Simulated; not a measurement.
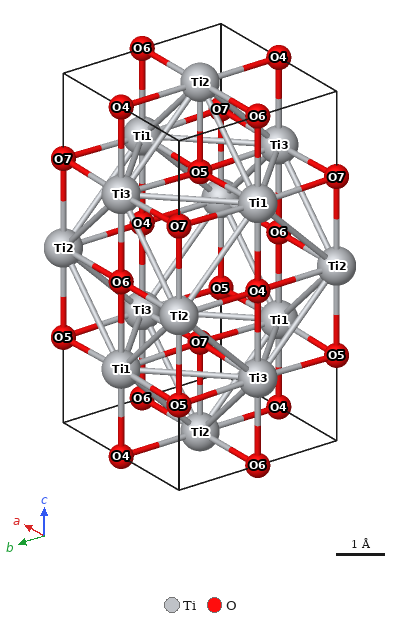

Fig. 1: The input geometry (ball-and-stick view of the cell 2 times as large as that of the calculation, set on its symmetry axes, seen at an oblique angle; atoms are numbered from 1 in the order of the input). Near neighbours in the crystal (not all of them lie inside the picture): Ti has 6 O at 2.04 to 2.09 Å and 8 Ti at 2.91 to 2.92 Å; O has 4 Ti at 2.04 to 2.07 Å; O has 5 Ti at 2.07 to 2.09 Å.

## Single-point calculation, with input and output: Ti3O4 (part 1 of 2)

The run: single-point calculation of Ti3O4 (I4/mmm, 7 atoms in the cell). Method and program: DFT r2SCAN, scalar-relativistic, plane waves, PAW, spin-polarised.

The structure derives from a Materials Project entry. It belongs to a series of runs on one base structure; here: structure listed in a database for this formula (I4/mmm, No. 139). Figures and captions count atoms from 1; the log counts them from 0 in places.

The input:
```yaml
crystal:
  lattice:
    - [-2.06590889, 2.06590889, 4.08913398]
    - [2.06590889, -2.06590889, 4.08913398]
    - [2.06590889, 2.06590889, -4.08913398]
  atoms:
    - { symbol: Ti, position: [0.25, 0.75, 0.5], spin: 1.0 }
    - { symbol: Ti, position: [0.5, 0.5, 0.0], spin: 1.0 }
    - { symbol: Ti, position: [0.75, 0.25, 0.5], spin: 1.0 }
    - { symbol: O, position: [0.0, 0.5, 0.5] }
    - { symbol: O, position: [0.24411514, 0.24411514, 0.0] }
    - { symbol: O, position: [0.5, 0.0, 0.5] }
    - { symbol: O, position: [0.75588486, 0.75588486, 0.0] }
basis:
  ecutwfc: 500
kpoints:
  mp_grid: { grid: [6, 6, 6] }
hamiltonian:
  xc: r2scan
scf:
  occupations: { method: gaussian, width: 0.1 }
  lower_state_search: "off"
output:
  forces: true
  stress: true
  eigenvalues: true
  populations: true
magnetization:
  spin_polarized: true
```

Command:
```bash
dft run input.yaml --threads 4 --pin off --max-ram 10240MiB --backend cpu --events-out ev --progress --plain --runs-dir out
```

The program's output:
```
Engine: dft, x86_64-unknown-linux-gnu
Pseudopotentials: kind: paw
Pseudopotential: Ti, paw, valence charge 12, recommended cutoff 500 eV (meta_gga), Ti.paw
Pseudopotential: O, paw, valence charge 6, recommended cutoff 500 eV (meta_gga), O.paw
Functional definition: r2SCAN
  parameter k0 = 0.174
  parameter k1 = 0.065
  parameter a1 = 4.9479
  exchange = r2scan_x(k0 = k0, k1 = k1, a1 = a1)
  correlation = r2scan_c
Crystal: 7 atoms, lattice volume = 69.809 Å³
Basis set: ecut = 500 eV, 1775 PW (Γ), exchange–correlation on 160×160×160 points (64 copies of the dense FFT grid, shifted against one another)
Bands: 39, of which v1, the nominal top of the filled ones, is band 30 counted from 1 (29 counted from 0)
Symmetry: 16 space group operations
Space group: I4/mmm (ITA 139), of the structure as read, at distance tolerance 4.1e-5 Å
Magnetic group: BNS 139.531 (UNI 1191), of the structure as read, at distance tolerance 4.1e-5 Å
k-points: 30 of 216
Non-local potential: Ti, projectors of the file, l = 0: 3, l = 1: 2, l = 2: 3, l = 3: 1
Non-local potential: O, projectors of the file, l = 0: 2, l = 1: 2, l = 2: 1
PAW form: soft (Blöchl's): semilocal exchange-correlation on the pseudo side does not see the compensation charge
PAW frozen core: Ti, regenerated for the run's functional (the file was generated under x = pbe(κ = 0.804, μ = 0.2195149727645171), c = pbe(β = 0.06672455060314922))
PAW frozen core: O, regenerated for the run's functional (the file was generated under x = pbe(κ = 0.804, μ = 0.2195149727645171), c = pbe(β = 0.06672455060314922))
PAW one-centre angular grid: Ti, 590 points (default); XC on 160 Gauss nodes
PAW one-centre angular grid: O, 302 points (default); XC on 160 Gauss nodes
Initial density: superposition of atomic densities (chi_scale 0.1, normalization cell, long waves kept (reshape's long-wave potential 0.01 eV rms))
Starting moments: Σ|m| = 3 μB on 3 of 7 sites
Initial wavefunctions: pseudopotential atomic-orbital guess
Functional: x = r2scan, c = r2scan; τ floored in thin density (d = 2e-4 eV/Å³)
```

Run time: the r2SCAN single point behind this (7 atoms in its input) took 8.9 s of wall time on 4 threads of AMD EPYC 9R45 (Zen 5), with a peak memory of 0.83 GiB. The host was shared with other jobs. The program was a development build.
